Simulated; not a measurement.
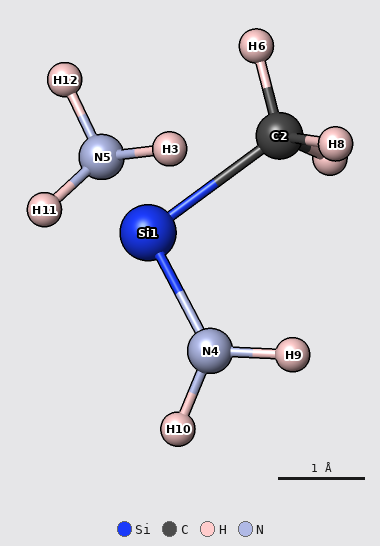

The starting structure (ball-and-stick view, seen at a tilt; atoms are numbered from 1 in the order of the input). Bond lengths as drawn: C–H 1.09 to 1.10 Å, C–Si 1.92 Å, H–N 1.01 to 1.02 Å and N–Si 1.75 Å.

## Nudged elastic band, with input and output: CH8N2Si

CH8N2Si, computed with RKS PBE0-D4/def2-SVP.

Figures and captions count atoms from 1; the log counts them from 0 in places.

**What the program printed**
```
Functional definition: PBE0
  name "PBE0"
  cite "Adamo & Barone, J. Chem. Phys. 110, 6158 (1999) doi:10.1063/1.478522"
  cite "Perdew, Burke & Ernzerhof, Phys. Rev. Lett. 77, 3865 (1996) doi:10.1103/PhysRevLett.77.3865"
  parent pbe
  parameter a = 0.25
  parameter kappa = 0.804
  parameter beta = 0.06672455060314922
  exchange = (1 - a)*pbe_x(kappa = kappa, mu = beta*pi^2/3) + a*exact_x
  correlation = pbe_c(beta = beta)
1089 factors; integrals over basis functions are off by at most 4.4e-4 eV
mean field evaluation 1: about -11999.8306 eV, gradient 7.4e1 eV
mean field evaluation 2: about -11989.7265 eV, gradient 9.6e1 eV
mean field evaluation 4: about -12011.4730 eV, gradient 5.4e0 eV
mean field evaluation 8: about -12011.5572 eV, gradient 7.0e-2 eV
mean field -12011.55716701 eV, -441.4165841617 hartree, gradient 1.6e-5 eV, S^2 0.000000; 0 other end points of the search recorded, 0 dependent functions left out
the calculation of the forces begins
reference -12011.55719402 eV, -441.4165851543 hartree; 21, 21 occupied and 79, 79 virtual orbitals, 1089 factors
1085 factors; integrals over basis functions are off by at most 8.8e-4 eV
mean field evaluation 16: about -11999.3957 eV, gradient 7.8e1 eV
mean field -12012.05693113 eV, -441.4349501543 hartree, gradient 8.4e-6 eV, S^2 0.000000; 0 other end points of the search recorded, 0 dependent functions left out
[... from here on the field's lines of each further geometry are left out, up to the last ...]
WARN: NEB end point (image 0): max|allowed force component| = 3.644e-1 eV/Å (the criterion of neb.relax_end_points is 1.000e-2). That is over neb.f_tol: it is no minimum, so the barrier can be far off. Relax it first
WARN: NEB end point (image 6): max|allowed force component| = 3.920e-1 eV/Å (the criterion of neb.relax_end_points is 1.000e-2). That is over neb.f_tol: it is no minimum, so the barrier can be far off. Relax it first
NEB iter   1: max|band force component| = 5.185e0 eV/Å  barrier→ = 5.7625 eV  barrier← = 6.2198 eV  Δτ_max = 0.2000 Å  (208 SCF iters)
NEB iter   2: max|band force component| = 3.897e0 eV/Å  barrier→ = 4.6992 eV  barrier← = 5.1565 eV  Δτ_max = 0.2000 Å  (146 SCF iters)
NEB iter   3: max|band force component| = 1.086e1 eV/Å  barrier→ = 3.3299 eV  barrier← = 3.7872 eV  Δτ_max = 0.1033 Å  (142 SCF iters)
NEB iter   4: max|band force component| = 2.924e0 eV/Å  barrier→ = 2.7269 eV  barrier← = 3.1841 eV  Δτ_max = 0.2000 Å  (141 SCF iters)
NEB iter   5: max|band force component| = 2.474e0 eV/Å  barrier→ = 2.1638 eV  barrier← = 2.6210 eV  Δτ_max = 0.1014 Å  (139 SCF iters)
NEB iter   6: max|band force component| = 1.240e0 eV/Å  barrier→ = 1.7767 eV  barrier← = 2.2340 eV  Δτ_max = 0.1946 Å  (139 SCF iters)
NEB iter   7: max|band force component| = 8.851e-1 eV/Å  barrier→ = 1.4266 eV  barrier← = 1.8838 eV  Δτ_max = 0.2000 Å  (136 SCF iters)
NEB iter   8: max|band force component| = 7.087e-1 eV/Å  barrier→ = 0.9443 eV  barrier← = 1.4016 eV  Δτ_max = 0.1008 Å  (138 SCF iters)
NEB iter   9: max|band force component| = 5.898e-1 eV/Å  barrier→ = 0.6640 eV  barrier← = 1.1213 eV  Δτ_max = 0.1003 Å  (133 SCF iters)
NEB iter  10: max|band force component| = 7.948e-1 eV/Å  barrier→ = 0.5347 eV  barrier← = 0.9919 eV  Δτ_max = 0.0501 Å  (132 SCF iters)
NEB iter  11: max|band force component| = 7.346e-1 eV/Å  barrier→ = 0.4572 eV  barrier← = 0.9145 eV  CI = image 2  Δτ_max = 0.0994 Å  (124 SCF iters)
NEB iter  12: max|band force component| = 1.120e0 eV/Å  barrier→ = 0.5756 eV  barrier← = 1.0328 eV  CI = image 2  Δτ_max = 0.1985 Å  (122 SCF iters)
NEB iter  13: max|band force component| = 1.118e0 eV/Å  barrier→ = 0.8379 eV  barrier← = 1.2952 eV  CI = image 2  Δτ_max = 0.2000 Å  (132 SCF iters)
NEB iter  14: max|band force component| = 8.135e-1 eV/Å  barrier→ = 1.2208 eV  barrier← = 1.6781 eV  CI = image 2  Δτ_max = 0.1985 Å  (128 SCF iters)
NEB iter  15: max|band force component| = 1.267e0 eV/Å  barrier→ = 1.4740 eV  barrier← = 1.9312 eV  CI = image 2  Δτ_max = 0.2000 Å  (131 SCF iters)
NEB iter  16: max|band force component| = 8.840e-1 eV/Å  barrier→ = 1.5675 eV  barrier← = 2.0247 eV  CI = image 2  Δτ_max = 0.0839 Å  (136 SCF iters)
NEB iter  17: max|band force component| = 2.191e-1 eV/Å  barrier→ = 1.5047 eV  barrier← = 1.9620 eV  CI = image 2  Δτ_max = 0.1274 Å  (122 SCF iters)
NEB iter  18: max|band force component| = 1.412e-1 eV/Å  barrier→ = 1.4886 eV  barrier← = 1.9459 eV  CI = image 2  Δτ_max = 0.0566 Å  (120 SCF iters)
NEB iter  19: max|band force component| = 1.031e-1 eV/Å  barrier→ = 1.4823 eV  barrier← = 1.9396 eV  CI = image 2  Δτ_max = 0.0426 Å  (119 SCF iters)
NEB iter  20: max|band force component| = 4.920e-2 eV/Å  barrier→ = 1.4804 eV  barrier← = 1.9376 eV  CI = image 2  Δτ_max = 0.0479 Å  (121 SCF iters)
the calculation of the forces begins
reference -12010.11275499 eV, -441.3635029991 hartree; 21, 21 occupied and 79, 79 virtual orbitals, 1089 factors
these checks for a lower state are left out or cut short: stability, starts, cluster_reference, orbital_swaps, neighbouring_geometries, increment
1089 factors; integrals over basis functions are off by at most 1.1e-3 eV
mean field -12010.11582366 eV, -441.3636157705 hartree, gradient 2.2e-6 eV, S^2 0.000000; 0 other end points of the search recorded, 0 dependent functions left out
the calculation of the forces begins
reference -12010.11585090 eV, -441.3636167717 hartree; 21, 21 occupied and 79, 79 virtual orbitals, 1089 factors
NEB iter  21: max|band force component| = 3.964e-2 eV/Å  barrier→ = 1.4794 eV  barrier← = 1.9367 eV  CI = image 2  CI's point: of a kind that is not told: the force calls were inconclusive, a negative curvature could not be distinguished from the path's own, the only one lies far off the path, or fixed occupations may fill a level only in part  Δτ_max = 0.0000 Å  (934 SCF iters)
```

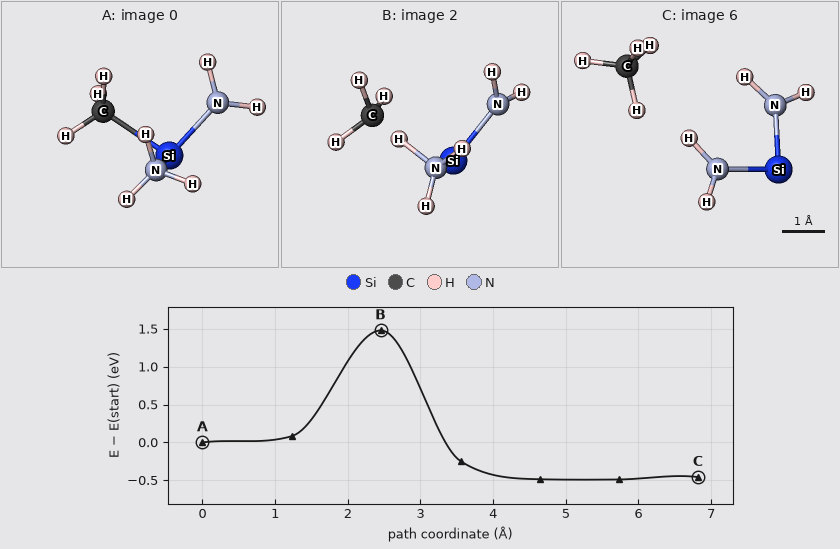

Images of the last band (counted from 0; ball-and-stick, seen at a tilt) above the energy along the path; the line is a cubic interpolation that uses the forces. The highest image is number 2, 1.479 eV above the start and 1.937 eV above the end (the climbing image); the end lies 0.457 eV below the start. The path is 6.82 Å long. The band converged in 21 iterations. The end points carry forces over 0.1 eV/Å, so they aren't fully relaxed minima and the barriers are approximate.

```
WARN: NEB end point (image 6): the path dips 0.032660 eV below it before the top, so the barrier from the dip is that much higher. The path crosses a lower well, or the end point is a saddle point, which neb.relax_end_points tests for
Total energy: -12010.27768039 eV, -441.3695638959 hartree
Atom 0 at    -0.421136    -1.080470     0.373854 Å, force     0.031041    -0.004717     0.002651 eV/Å
Atom 1 at     1.434425     0.165502     0.400484 Å, force    -0.030190    -0.031947     0.006519 eV/Å
Atom 2 at     0.586413     0.031720    -0.713093 Å, force    -0.028321    -0.002147    -0.012278 eV/Å
Atom 3 at    -1.556727     0.118786     0.945616 Å, force    -0.013032     0.019431     0.000315 eV/Å
Atom 4 at    -0.400303    -0.419939    -1.440293 Å, force    -0.010525    -0.002517    -0.005357 eV/Å
Atom 5 at     2.346371    -0.394601     0.139362 Å, force     0.004491     0.005243     0.003325 eV/Å
Atom 6 at     1.345959     0.159296     1.498773 Å, force     0.010559     0.009351    -0.006210 eV/Å
Atom 7 at     1.583353     1.231370     0.131327 Å, force     0.003665    -0.000104    -0.007603 eV/Å
Atom 8 at    -1.578933     1.101169     0.684654 Å, force     0.001270    -0.000961    -0.005747 eV/Å
Atom 9 at    -1.953402    -0.008315     1.870046 Å, force     0.002247    -0.010554    -0.004320 eV/Å
Atom 10 at    -1.169562     0.190714    -1.711531 Å, force     0.014196     0.013077     0.013589 eV/Å
Atom 11 at    -0.216560    -1.095234    -2.179399 Å, force     0.014599     0.005844     0.015115 eV/Å
Dipole moment:    -0.163127     0.408132    -0.292371 e Å
```

**The last band as extended XYZ (Å, eV, eV/Å)**
```
12
Properties=species:S:1:pos:R:3:forces:R:3 image=0 energy=-12011.75704
Si   -0.4922   -0.8937    0.4371   -0.0859  -0.3644   0.0768
C     1.3045   -0.2953    0.7495   -0.1488  -0.0236  -0.0814
H     0.0899    0.6667   -1.6133    0.0928   0.2365  -0.0591
N    -1.3459    0.5520    0.9413    0.0469  -0.0313  -0.1573
N    -0.3358   -0.2551   -1.5514    0.0288  -0.0567   0.1968
H     2.0365   -0.8723    0.1748    0.2095  -0.1466  -0.1382
H     1.5493   -0.4459    1.8058    0.0720  -0.0378   0.2762
H     1.4594    0.7704    0.5283    0.0640   0.2740  -0.0439
H    -0.8886    1.3873    1.2773    0.1114   0.2654   0.1068
H    -2.2850    0.4815    1.2950   -0.2886  -0.0045   0.1174
H    -1.2805   -0.1926   -1.9140   -0.2308   0.0327  -0.1204
H     0.1884   -0.9031   -2.1306    0.1288  -0.1435  -0.1736
12
Properties=species:S:1:pos:R:3:forces:R:3 image=1 energy=-12011.67421
Si   -0.3548   -0.9884    0.4885    0.0663   0.0249   0.0429
C     1.3532   -0.0746    0.6849   -0.0279  -0.0358   0.0855
H     0.5221    0.2411   -1.5344   -0.0384   0.0789  -0.2918
N    -1.4918    0.3101    0.8971    0.0136   0.0363   0.0118
N    -0.3122   -0.3446   -1.5008    0.0449  -0.0094  -0.0131
H     2.1808   -0.6370    0.2146   -0.0420  -0.0068   0.0212
H     1.5791   -0.0389    1.7622    0.0874   0.0157   0.0796
H     1.4120    0.9730    0.3194   -0.0916  -0.0311   0.0179
H    -1.2398    1.2894    1.0051    0.1015   0.0172   0.1072
H    -2.2459    0.0798    1.5337   -0.0830  -0.0214  -0.0942
H    -1.1387    0.2400   -1.6365   -0.0178  -0.0463   0.0411
H    -0.2643   -1.0500   -2.2340   -0.0131  -0.0221  -0.0084
12
Properties=species:S:1:pos:R:3:forces:R:3 image=2 energy=-12010.27765
Si   -0.4211   -1.0805    0.3739    0.0310  -0.0047   0.0027
C     1.4344    0.1655    0.4005   -0.0302  -0.0319   0.0065
H     0.5864    0.0317   -0.7131   -0.0283  -0.0021  -0.0123
N    -1.5567    0.1188    0.9456   -0.0130   0.0194   0.0003
N    -0.4003   -0.4199   -1.4403   -0.0105  -0.0025  -0.0054
H     2.3464   -0.3946    0.1394    0.0045   0.0052   0.0033
H     1.3460    0.1593    1.4988    0.0106   0.0094  -0.0062
H     1.5834    1.2314    0.1313    0.0037  -0.0001  -0.0076
H    -1.5789    1.1012    0.6847    0.0013  -0.0010  -0.0057
H    -1.9534   -0.0083    1.8700    0.0022  -0.0106  -0.0043
H    -1.1696    0.1907   -1.7115    0.0142   0.0131   0.0136
H    -0.2166   -1.0952   -2.1794    0.0146   0.0058   0.0151
12
Properties=species:S:1:pos:R:3:forces:R:3 image=3 energy=-12012.00433
Si   -0.8148   -1.3583    0.2518   -0.3146  -0.1714  -0.1220
C     1.6734    0.4921    0.2467    0.1506   0.1253  -0.0421
H     0.9051    0.1630   -0.4662    0.2429   0.0700   0.1810
N    -1.5711   -0.0240    1.0469   -0.0421  -0.0400   0.0262
N    -0.8243   -0.7601   -1.3833   -0.2535  -0.1705   0.0135
H     2.6110   -0.0244    0.0092    0.1455   0.0922   0.0200
H     1.3829    0.2660    1.2819   -0.0373  -0.0075  -0.0826
H     1.7802    1.5772    0.1326    0.2002   0.1267   0.0587
H    -1.7480    0.9098    0.6875   -0.0643  -0.0448  -0.0404
H    -1.7976   -0.0914    2.0319    0.0225   0.0222   0.0307
H    -1.2499    0.1019   -1.7095    0.0217   0.0476  -0.0385
H    -0.3469   -1.2519   -2.1296   -0.0715  -0.0498  -0.0046
12
Properties=species:S:1:pos:R:3:forces:R:3 image=4 energy=-12012.24385
Si   -1.2382   -1.6106    0.2024   -0.0168  -0.0067  -0.0016
C     1.8787    0.7212    0.1755    0.0023   0.0049  -0.0051
H     1.2669    0.2365   -0.5964    0.0123  -0.0009  -0.0017
N    -1.6066   -0.2019    1.1324   -0.0016  -0.0032  -0.0015
N    -1.0704   -0.8945   -1.3653   -0.0055  -0.0063  -0.0007
H     2.9224    0.3932    0.0811    0.0077   0.0064   0.0087
H     1.4885    0.4398    1.1624   -0.0007   0.0056  -0.0021
H     1.8269    1.8125    0.0594    0.0079   0.0042   0.0016
H    -1.6712    0.7593    0.8091    0.0013  -0.0003   0.0028
H    -1.7786   -0.2735    2.1284    0.0003  -0.0030   0.0001
H    -1.1890    0.0818   -1.6207    0.0025   0.0021   0.0007
H    -0.8296   -1.4638   -2.1684   -0.0096  -0.0030  -0.0014
12
Properties=species:S:1:pos:R:3:forces:R:3 image=5 energy=-12012.24698
Si   -1.6562   -1.6330    0.0674    0.0040  -0.0023   0.0019
C     1.8231    0.7805    0.1634   -0.0003  -0.0005  -0.0003
H     1.4551    0.0317   -0.5501   -0.0016   0.0019  -0.0035
N    -1.4974   -0.3108    1.1688    0.0007   0.0017  -0.0019
N    -1.1210   -0.8713   -1.3912    0.0004   0.0007   0.0024
H     2.9182    0.8399    0.1117    0.0003  -0.0022   0.0013
H     1.5141    0.4874    1.1751   -0.0020  -0.0034  -0.0009
H     1.3972    1.7642   -0.0804    0.0020   0.0016   0.0019
H    -1.1639    0.6282    0.9704   -0.0033   0.0026   0.0002
H    -1.7405   -0.4238    2.1459    0.0006  -0.0001   0.0006
H    -0.8327    0.0947   -1.5185   -0.0026   0.0014  -0.0021
H    -1.0960   -1.3876   -2.2627    0.0018  -0.0012   0.0003
12
Properties=species:S:1:pos:R:3:forces:R:3 image=6 energy=-12012.21432
Si   -2.3934   -0.6465   -0.4926   -0.3920  -0.2280  -0.0455
C     1.9890    0.1086    0.4869   -0.0030  -0.0028  -0.0010
H     1.4443   -0.6585   -0.0629   -0.1642  -0.1897  -0.1612
N    -1.6931   -0.0089    0.9382    0.0134  -0.0015  -0.0457
N    -1.2078   -0.1818   -1.6439    0.0112  -0.0056   0.0415
H     3.0577   -0.0041    0.3083    0.2955  -0.0342  -0.0473
H     1.7880   -0.0005    1.5526   -0.0597  -0.0297   0.2863
H     1.6769    1.1004    0.1562   -0.0903   0.2544  -0.0868
H    -0.8160    0.4818    1.0293    0.2662   0.1656   0.0514
H    -2.1594   -0.1175    1.8234   -0.1310  -0.0284   0.2885
H    -0.3584    0.3374   -1.4791    0.2717   0.1681   0.0313
H    -1.3279   -0.4105   -2.6166   -0.0178  -0.0681  -0.3115
```

This output came from the following input.

**Input**
```yaml
crystal:
  periodic: [false, false, false]
  atoms:
    - {symbol: Si, position_ang: [-0.492227, -0.893675, 0.437090]}
    - {symbol: C, position_ang: [1.304486, -0.295323, 0.749502]}
    - {symbol: H, position_ang: [0.089855, 0.666744, -1.613319]}
    - {symbol: N, position_ang: [-1.345907, 0.551975, 0.941329]}
    - {symbol: N, position_ang: [-0.335822, -0.255059, -1.551413]}
    - {symbol: H, position_ang: [2.036536, -0.872296, 0.174811]}
    - {symbol: H, position_ang: [1.549303, -0.445918, 1.805751]}
    - {symbol: H, position_ang: [1.459394, 0.770439, 0.528350]}
    - {symbol: H, position_ang: [-0.888608, 1.387288, 1.277286]}
    - {symbol: H, position_ang: [-2.284983, 0.481458, 1.294999]}
    - {symbol: H, position_ang: [-1.280537, -0.192581, -1.913994]}
    - {symbol: H, position_ang: [0.188409, -0.903054, -2.130593]}
basis:
  gaussian: {orbitals: def2-SVP}
hamiltonian: {xc: pbe0, dispersion: d4}
neb:
  images: 5
  climbing: true
  max_iterations: 40
  initial_path: idpp
  final_atoms:
    - {symbol: Si, position_ang: [-2.382910, -0.592218, -0.599977]}
    - {symbol: C, position_ang: [1.955259, 0.072789, 0.613610]}
    - {symbol: H, position_ang: [1.413265, -0.718888, 0.096993]}
    - {symbol: N, position_ang: [-1.750085, 0.144895, 0.814314]}
    - {symbol: N, position_ang: [-1.103436, -0.282788, -1.701941]}
    - {symbol: H, position_ang: [3.027104, -0.098605, 0.520967]}
    - {symbol: H, position_ang: [1.679358, 0.069767, 1.667988]}
    - {symbol: H, position_ang: [1.712017, 1.041877, 0.175367]}
    - {symbol: H, position_ang: [-0.859132, 0.606240, 0.922915]}
    - {symbol: H, position_ang: [-2.278457, 0.136555, 1.670779]}
    - {symbol: H, position_ang: [-0.243675, 0.214825, -1.524609]}
    - {symbol: H, position_ang: [-1.169407, -0.594450, -2.656606]}
```

Launched with:
```bash
dft run in.yaml --threads 4 --pin off --events-out ev --progress --plain --max-ram 9574MiB
```

**Key numbers**

```json
{"quantity": "outcome", "value": "converged"}
{"quantity": "barrier, forward", "value": "1.479 eV"}
{"quantity": "barrier, backward", "value": "1.937 eV"}
{"quantity": "dipole moment (one image of the band)", "value": "2.54 D"}
{"quantity": "hardware", "value": "4 threads of Arm Neoverse V2, 23 GiB of memory available, shared host"}
{"quantity": "wall time", "value": "2.1 min (CPU time 7.8 min)"}
{"quantity": "peak memory", "value": "0.54 GiB"}
```
